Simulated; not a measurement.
# Atoms in BaIr₂P₂

BaIr₂P₂ in the tetragonal space group I4/mmm; a = 3.913 Å and c = 12.418 Å. This is the relaxed structure, by LDA.

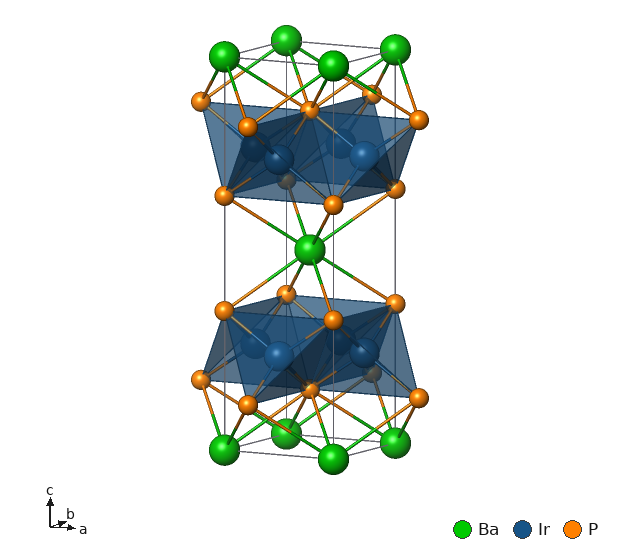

The Ir atoms sit inside the shaded polyhedra. The frame is the conventional cell. Atoms beyond the cell are drawn where they complete the neighbours of those inside.

Each Ba has eight P neighbours, 3.31 Å away, at the corners of a cube. Around each Ir lie four P, at the corners of a tetrahedron, 2.34 Å away. The BaP₈ cubes share faces and edges with one another. The IrP₄ tetrahedra share edges and corners with one another. Each P is bound to four Ba and four Ir. Taken together, the bonds run through the whole crystal in three dimensions.

With 2 formula units in a cell of 190.1 Å³ the density is 10.20 g/cm³.

Measured cost: 5.5 s on 1 × NVIDIA GB200 with 16 threads of Arm Neoverse V2, shared host (cell relaxation, LDA, BaP2Ir2, 5 atoms, k-mesh 12×12×12, cutoff 420 eV).
